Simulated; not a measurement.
# MgCl2 (model structure): what the settings do to the optical spectrum

How far do the settings move the optical read-outs of MgCl2 (model structure)? The structure is a model built here, which may or may not match a known phase.

Program: an electronic-structure code. Level of theory: DFT, PBE, plane-wave PAW, default files, scalar-relativistic, independent-particle optical response without local fields. Results are calculated unless marked as measured.

## (1) Set-up

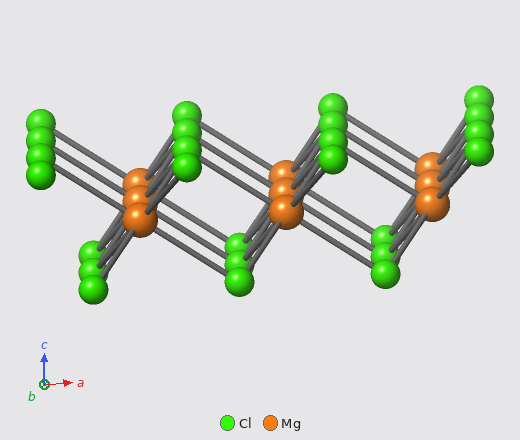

Start, viewed nearly edge on; chlorine green, magnesium orange. 3×3×1 cells are drawn. Bonds to atoms that aren't drawn are left out. Some periodic images of atoms are drawn too.

The cell holds 3 atoms: 2 Cl and 1 Mg. Its edges and angles: a = 3.564 Å, b = 3.564 Å, c = 29.191 Å, α = 90.0°, β = 90.0°, γ = 62.8°. All Co replaced by Mg in a single layer of CoCl2. Vacuum lies along c. The height across the vacuum is the one that the program set for its solve, not the one typed.

## (2) Relaxation

The structure was built or cut out here, so it is relaxed before any spectrum is computed.

This step: DFT, PBE, plane-wave PAW, default files, scalar-relativistic, relaxation.

input.yaml

```yaml
crystal:
  lattice:
    - [3.56388128, 0.0, 0.0]
    - [1.6317205, 3.16839676, 0.0]
    - [0.0, 0.0, 18.58947171]
  atoms:
    - { symbol: Cl, position: [0.0, 0.0, 0.57249815] }
    - { symbol: Cl, position: [0.35974931, 0.35974931, 0.42750185] }
    - { symbol: Mg, position: [0.67987465, 0.67987465, 0.5] }
  periodic: [true, true, false]
kpoints:
  mp_grid: { grid: [8, 8, 1] }
scf:
  occupations: { method: fermi_dirac, width: 0.05 }
hamiltonian:
  xc: pbe
  pseudopotentials: { kind: paw }
output:
  forces: true
  stress: true
relax:
  f_tol: 0.02
  max_steps: 50
  cell: {}
```

Launch:

```bash
> dft run input.yaml --threads 4 --pin off --max-ram 8192MiB --backend cpu --events-out ev --progress --plain --runs-dir out
```

Numbers of over 12 decimals in the logs are rounded to 6 here.

The log of the run:

```text
[...]
F+E_penalty+E_count = -4088.40674378 eV   max|allowed force component| = 7.691e-5 eV/Å   (the final SCF, on the basis selected at the relaxed cell)
  cell:  # Å, volume = 341.2144 Å³
    - [3.672030, 0.086755, 0]
    - [1.758364, 3.224824, 0]
    - [0, 0, 29.190809]
  atoms:
    - { symbol: Cl, position: [0.013223, 0.013223, 0.365448] }
    - { symbol: Cl, position: [0.346527, 0.346527, 0.271378] }
    - { symbol: Mg, position: [0.679875, 0.679875, 0.318413] }
[key lines of the parts left out:]
SCF converged after 6 iterations
Free energy (F): -4088.406744 eV
Fermi energy:    -5.247878 eV
P = ½ c Tr σ = 0.0016 N/m
```

Elapsed: 3.1 s, on 4 threads of AMD EPYC 9R45, shared host; peak memory 0.74 GiB; 11 s of CPU time.

With the open boundary the program solves in a cell lengthened to 29.2 Å along the normal; volumes below are of that cell.

Step by step:

```csv
step,energy less that of the first step (eV),largest force component (eV/Å),volume (Å³)
1,0.0000,0.4328,329.62
2,-0.0454,0.1943,332.72
3,-0.0692,0.0788,338.49
4,-0.0790,0.0084,341.07
5,-0.0791,0.0001,341.21
6*,-0.0792,0.0001,341.21
```

Relaxation steps marked * repeat the geometry before them on a plane-wave basis chosen anew for their cell, so energy and pressure can jump there.

Forces are held to the 4 operations that the run works with; a distortion that breaks them can't arise in this run.

```csv
cell as run,before,after,change
a (Å),3.564,3.673,+3.1 %
b (Å),3.564,3.673,+3.1 %
γ (°),62.75,60.04,-4.3 %
```

The atoms that moved most (Å, along periodic axes as changes of fractional coordinates times the final cell, across vacuum about the mean position):

```csv
atom,dx,dy,dz,length
Cl2,-0.072,-0.044,-0.025,0.088
Cl1,0.072,0.044,0.025,0.088
```

Final coordinates:

```
Cl Mg
1.0
     3.67203    0.08675    0.00000
     1.75836    3.22482    0.00000
     0.00000    0.00000   29.19081
Cl Mg
2 1
Direct
  0.01322 0.01322 0.36545
  0.34653 0.34653 0.27138
  0.67987 0.67987 0.31841
```

The relaxation ends with a largest force component of 7.7e-5 eV/Å.

## (3) Spectrum

The spectrum is a sum over vertical transitions between filled and empty bands at the fixed density, so many empty bands are needed.

This step: DFT, PBE, plane-wave PAW, default files, scalar-relativistic, independent-particle optical response without local fields.

input.yaml

```yaml
crystal:
  lattice:
    - [3.6720300711, 0.0867546817, 0.0]
    - [1.7583638463, 3.2248236853, 0.0]
    - [0.0, 0.0, 17.75]
  atoms:
    - { symbol: Cl, position: [0.0132225953, 0.0132225953, 0.577352183] }
    - { symbol: Cl, position: [0.3465267113, 0.3465267113, 0.422647817] }
    - { symbol: Mg, position: [0.6798746533, 0.6798746533, 0.5] }
kpoints:
  mp_grid: { grid: [8, 8, 1] }
scf:
  occupations: { method: fixed }
hamiltonian:
  xc: pbe
  pseudopotentials: { kind: paw }
output:
  optics:
    e_range: [0, 12]
    de: 0.05
    sigma: 0.15
    nscf_kmesh: { grid: [16, 16, 1] }
    bands: { spectra_wanted_up_to: 12 }
```

The log of the run:

```text
[...]
Crystal: 3 atoms, lattice volume = 207.482 Å³
Basis set: ecut = 420 eV, 4051 PW (Γ)
Bands: 16, of which v1, the nominal top of the filled ones, is band 12 counted from 1 (11 counted from 0)
[...]
k-points: 21 of 64
[...]
SCF 1 converged in 8 iterations: F = -4088.406761 eV  dr2 = 1.61e-12
[...]
SCF converged after 8 iterations
Free energy (F): -4088.406761 eV
[...]
Fermi energy:    -5.012835 eV
[...]
(head of the table of spectra)
# eps_inf(xx yy zz) = 1.742975 1.743052 1.683601
# eps_inf_bands = all
# eps_inf_summed_bands(xx yy zz) = 1.717528 1.717608 1.659717
# eps_inf_completed(xx yy zz) = 1.742975 1.743052 1.683601
# k_sum = mesh_cells
# eps2_relative_error = 0.0005
# eps_inf_relative_error = 0.0050
# f_sum_n_eff(xx yy zz) = 12.114023 12.113368 12.164678 of n_electrons = 24.000000
# f_sum_n_eff_momentum_only(xx yy zz) = 15.576578 15.577292 15.646622
# n_bands = 35
# n_bands_set_by = photon_energy
# valid_up_to_ev = 16.176127
# evaluated_top_ev = 94.300000
# all_electron_strengths = true
# band_completion = completed
# lanczos_steps = 10
# wanted_up_to_ev = 12.000000
# change_inside_cells = 0.0016 (estimated)
```

Wall time 8.2 s (4 threads); peak memory 1.2 GiB; 31 s of CPU time.

Read-outs, printed or worked out from the files:

| Quantity | Value |
| --- | --- |
| static polarisability along x | 1.049 Å |
| onset (0.5 % absorbance, or the direct gap if higher) | 5.977 eV |
| strongest absorbance peak | 11.12 eV |
| peak absorbance | 19.66 % |
| least direct gap on the mesh | 5.977 eV |
| bands summed | 35 |
| spectra valid up to | 16.18 eV |
| program's estimate of the k-sum error in Im epsilon | 0.05 % |
| electrons in the f-sum | 12.11 |

The absorbance of the free sheet, E ∥ x or y has structure finer than the step of the table below, so its rows give means over 0.5 eV, whole bins alone (the curve runs from 0 to 12 eV). Peaks (eV: height): 8.40: 18.1, 9.90: 15.5, 11.10: 19.6.

Table of absorbance of the free sheet, E ∥ x or y by photon energy; means over each step:

```csv
photon energy (eV),"absorbance of the free sheet, E ∥ x or y (%)"
5.0,0
5.5,0.00321
6.0,1.28
6.5,2.22
7.0,2.32
7.5,3.93
8.0,11.9
8.5,16.4
9.0,11.5
9.5,12.5
10.0,14.5
10.5,13.4
11.0,17.5
11.5,15.1
```

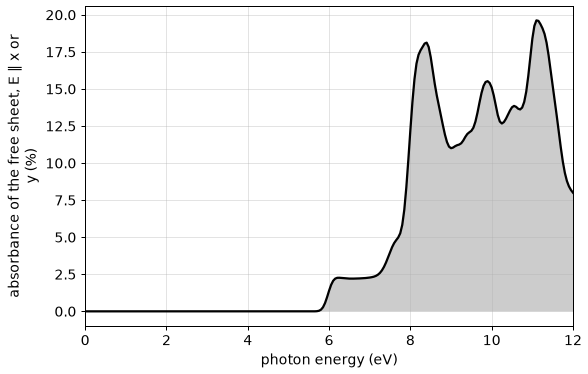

Absorbance of the free sheet, E ∥ x or y, plotted against photon energy.

## (4) Functional r2SCAN

Against step 3, at the same geometry, the functional and the cutoff change.

One rung up from the GGA: a meta-GGA.

This step: DFT, r2SCAN, plane-wave PAW, default files, scalar-relativistic, independent-particle optical response without local fields.

input.yaml: that of step 3 with these lines changed.

```diff
@@ -14,3 +14,3 @@
 hamiltonian:
-  xc: pbe
+  xc: r2scan
   pseudopotentials: { kind: paw }
```

Total energies of two functionals don't compare. The cutoff isn't typed and follows the default for these files.

The log of the run:

```text
[...]
Crystal: 3 atoms, lattice volume = 207.482 Å³
Basis set: ecut = 500 eV, 5297 PW (Γ), exchange–correlation on 108×108×540 points (64 copies of the dense FFT grid, shifted against one another)
Bands: 16, of which v1, the nominal top of the filled ones, is band 12 counted from 1 (11 counted from 0)
[...]
k-points: 21 of 64
[...]
SCF 1 converged in 9 iterations: F = -4099.899567 eV  dr2 = 5.35e-12
[...]
SCF converged after 9 iterations
Free energy (F): -4099.899567 eV
[...]
Fermi energy:    -5.412106 eV
[...]
(head of the table of spectra)
# eps_inf(xx yy zz) = 1.659146 1.659222 1.607834
# eps_inf_bands = all
# eps_inf_summed_bands(xx yy zz) = 1.630327 1.630406 1.580240
# eps_inf_completed(xx yy zz) = 1.659146 1.659222 1.607834
# k_sum = mesh_cells
# eps2_relative_error = 0.0005
# eps_inf_relative_error = 0.0062
# f_sum_n_eff(xx yy zz) = 12.464658 12.464108 12.535692 of n_electrons = 24.000000
# f_sum_n_eff_momentum_only(xx yy zz) = 14.445348 14.444316 14.524055
# n_bands = 33
# n_bands_set_by = photon_energy
# valid_up_to_ev = 16.659821
# evaluated_top_ev = 96.550000
# all_electron_strengths = true
# band_completion = completed
# lanczos_steps = 9
# wanted_up_to_ev = 12.000000
# change_inside_cells = 0.0009 (estimated)
```

It took 16 s on 4 threads; peak memory 1.6 GiB; 61 s of CPU time.

This step gave:

* static polarisability along x: 0.9310 Å
* onset (0.5 % absorbance, or the direct gap if higher): 6.911 eV
* strongest absorbance peak: 9.201 eV
* peak absorbance: 19.96 %
* least direct gap on the mesh: 6.911 eV
* bands summed: 33
* spectra valid up to: 16.66 eV
* electrons in the f-sum: 12.46

The absorbance of the free sheet has structure finer than the step of the table below, so its rows give means over 0.5 eV, whole bins alone (the curve runs from 0 to 12 eV). Peaks (eV: height): base run 8.40: 18.1, 9.90: 15.5, 11.10: 19.6; functional r2SCAN 9.20: 20.0, 10.80: 16.3.

The runs together. Table of absorbance of the free sheet by photon energy; means over each step:

```csv
photon energy (eV),base run (%),functional r2SCAN (%)
5.0,0,0
5.5,0.00321,0
6.0,1.28,0
6.5,2.22,0.0151
7.0,2.32,1.55
7.5,3.93,2.23
8.0,11.9,2.53
8.5,16.4,5.23
9.0,11.5,16.1
9.5,12.5,15.4
10.0,14.5,11.9
10.5,13.4,14.5
11.0,17.5,14.1
11.5,15.1,14.7
```

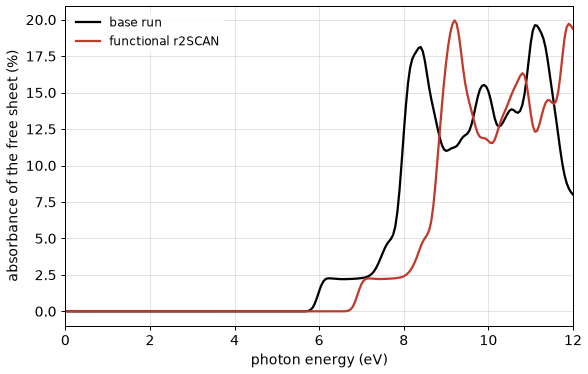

Absorbance of the free sheet, plotted against photon energy.

The static polarisability goes from 1.05 to 0.931 Å, the least direct gap goes from 5.98 to 6.91 eV and the onset goes from 5.98 to 6.91 eV, at 1.9 times the base run's time.

## (5) Spin-orbit coupling

Spin-orbit coupling splits p, d and f bands, most on heavy atoms, and doubles the states to solve for.

This step: DFT, PBE, plane-wave PAW, default files, with spin-orbit coupling, independent-particle optical response without local fields.

input.yaml: that of step 4 with these lines changed.

```diff
@@ -14,4 +14,7 @@
 hamiltonian:
-  xc: r2scan
-  pseudopotentials: { kind: paw }
+  xc: pbe
+  pseudopotentials: { kind: paw_fr }
+magnetization:
+  noncollinear: true
+  spin_orbit: true
 output:
```

The log of the run:

```text
[...]
Crystal: 3 atoms, lattice volume = 207.482 Å³
Basis set: ecut = 420 eV, 4051 PW (Γ)
Bands: 32, of which v1, the nominal top of the filled ones, is band 24 counted from 1 (23 counted from 0)
[...]
k-points: 21 of 64
[...]
SCF 1 converged in 10 iterations: F = -4088.466130 eV  dr2 = 1.64e-12
[...]
SCF converged after 10 iterations
Magnetization: |M| = 0.0000 μB,  M = (+0.0000, +0.0000, +0.0000) μB
[...]
Free energy (F): -4088.466130 eV
[...]
Fermi energy:    -4.970009 eV
[...]
(head of the table of spectra)
# eps_inf(xx yy zz) = 1.742939 1.743004 1.683803
# eps_inf_bands = all
# eps_inf_summed_bands(xx yy zz) = 1.715616 1.715697 1.657497
# eps_inf_completed(xx yy zz) = 1.742939 1.743004 1.683803
# k_sum = mesh_cells
# eps2_relative_error = 0.0005
# eps_inf_relative_error = 0.0051
# f_sum_n_eff(xx yy zz) = 11.997024 11.996454 12.032678 of n_electrons = 24.000000
# f_sum_n_eff_momentum_only(xx yy zz) = 15.407190 15.406982 15.458910
# n_bands = 68
# n_bands_set_by = photon_energy
# valid_up_to_ev = 16.037009
# evaluated_top_ev = 94.250000
# all_electron_strengths = true
# band_completion = completed
# lanczos_steps = 10
# wanted_up_to_ev = 12.000000
# change_inside_cells = 0.0018 (estimated)
```

Elapsed: 55 s, on 4 threads; peak memory 2.6 GiB.

Numbers from this step:

* static polarisability along x: 1.049 Å
* onset (0.5 % absorbance, or the direct gap if higher): 5.934 eV
* strongest absorbance peak: 11.12 eV
* peak absorbance: 19.57 %
* least direct gap on the mesh: 5.934 eV
* bands summed: 68
* spectra valid up to: 16.04 eV
* electrons in the f-sum: 12.00

The absorbance of the free sheet has structure finer than the step of the table below, so its rows give means over 0.5 eV, whole bins alone (the curve runs from 0 to 12 eV). Peaks (eV: height): base run 8.40: 18.1, 9.90: 15.5, 11.10: 19.6; spin-orbit coupling 8.40: 18.0, 9.90: 15.5, 11.10: 19.5.

The runs together. The absorbance of the free sheet by photon energy; means over each step:

```csv
photon energy (eV),base run (%),spin-orbit coupling (%)
5.0,0,0
5.5,0.00321,0.00535
6.0,1.28,1.28
6.5,2.22,2.22
7.0,2.32,2.32
7.5,3.93,3.95
8.0,11.9,11.9
8.5,16.4,16.4
9.0,11.5,11.5
9.5,12.5,12.5
10.0,14.5,14.5
10.5,13.4,13.4
11.0,17.5,17.5
11.5,15.1,15.0
```

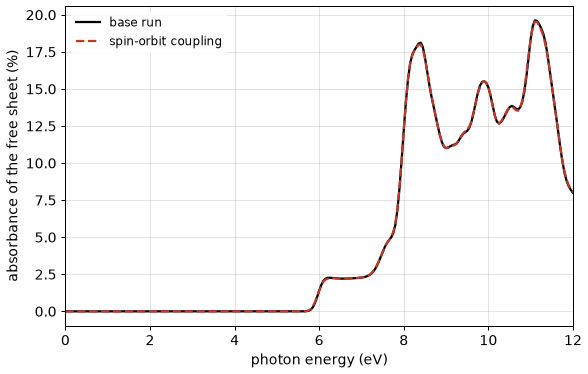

Absorbance of the free sheet against photon energy.

The static polarisability stays at 1.05 Å, the least direct gap goes from 5.98 to 5.93 eV and the onset goes from 5.98 to 5.93 eV, at 6.7 times the base run's time.

## (6) One more variant

In this try the input is made faulty on purpose, to show what that does.

This step: DFT, PBE, plane-wave PAW, default files, scalar-relativistic, independent-particle optical response without local fields.

input.yaml: that of step 5 with these lines changed.

```diff
@@ -13,8 +13,6 @@
   occupations: { method: fixed }
+  max_iter: 60
 hamiltonian:
   xc: pbe
-  pseudopotentials: { kind: paw_fr }
-magnetization:
-  noncollinear: true
-  spin_orbit: true
+  pseudopotentials: { kind: paw }
 output:
@@ -26 +24,2 @@
     bands: { spectra_wanted_up_to: 12 }
+    scheme: cold
```

The log of the run:

```text
Error: YAML parse error: error: line 25 column 13: output.optics.scheme: cold is refused: its kernel is skewed, so a line and its antiresonant partner do not cancel as a pair of levels closes, which can overweight such pairs tenfold and more. Type one of fermi_dirac, gaussian, methfessel_paxton (the default is gaussian). cold is still served as scf.occupations.method
  --> <input>:25:13
   |
23 |     nscf_kmesh: { grid: [16, 16, 1] }
24 |     bands: { spectra_wanted_up_to: 12 }
25 |     scheme: cold
```

Elapsed: 0.01 s, on 4 threads; peak memory 0.037 GiB.

The run ended with an error.

The fault put into the input: cold smearing asked as the line shape (output.optics.scheme = "cold").

The base run's input doesn't have this fault.

## (7) Open boundary along the normal

Images of the sheet along the normal can still act on each other, so their distance or their coupling is changed.

input.yaml: that of step 6 with these lines changed.

```diff
@@ -9,2 +9,3 @@
     - { symbol: Mg, position: [0.6798746533, 0.6798746533, 0.5] }
+  periodic: [true, true, false]
 kpoints:
@@ -13,3 +14,2 @@
   occupations: { method: fixed }
-  max_iter: 60
 hamiltonian:
@@ -24,2 +24 @@
     bands: { spectra_wanted_up_to: 12 }
-    scheme: cold
```

The log of the run:

```text
[...]
Crystal: 3 atoms, lattice volume = 342.397 Å³
Basis set: ecut = 420 eV, 6685 PW (Γ)
Bands: 16, of which v1, the nominal top of the filled ones, is band 12 counted from 1 (11 counted from 0)
[...]
k-points: 21 of 64
[...]
SCF 1 converged in 9 iterations: F = -4088.406771 eV  dr2 = 2.16e-12
[...]
SCF converged after 9 iterations
Free energy (F): -4088.406771 eV
[...]
Fermi energy:    -8.291074 eV
[...]
(head of the table of spectra)
# eps_inf(xx yy zz) = 1.450156 1.450201 1.414294
# eps_inf_bands = all
# eps_inf_summed_bands(xx yy zz) = 1.433107 1.433152 1.398026
# eps_inf_completed(xx yy zz) = 1.450156 1.450201 1.414294
# k_sum = mesh_cells
# eps2_relative_error = 0.0005
# eps_inf_relative_error = 0.0056
# f_sum_n_eff(xx yy zz) = 11.952039 11.951042 12.000904 of n_electrons = 24.000000
# f_sum_n_eff_momentum_only(xx yy zz) = 15.344223 15.343771 15.417136
# n_bands = 39
# n_bands_set_by = photon_energy
# valid_up_to_ev = 15.791015
# evaluated_top_ev = 94.250000
# all_electron_strengths = true
# band_completion = completed
# lanczos_steps = 9
# wanted_up_to_ev = 12.000000
# change_inside_cells = 0.0015 (estimated)
```

Wall time 13 s (4 threads); peak memory 1.6 GiB.

Numbers from this step:

| Item | Value |
| --- | --- |
| onset (0.5 % absorbance, or the direct gap if higher) | 5.977 eV |
| strongest absorbance peak | 11.15 eV |
| peak absorbance | 18.98 % |
| least direct gap on the mesh | 5.977 eV |
| bands summed | 39 |
| spectra valid up to | 15.79 eV |
| electrons in the f-sum | 11.95 |

(Part 1 of 2 ends here.)

[Logs are printed without paths, hosts, clocks, repeated set-up lines and the standing remarks that a program may print on its own settings, such as how far it seeks lower states.]

[Hosts, paths, dates, database ids (printed as entryN), source tags and the programs' standing remarks are cut or masked in the printed files.]
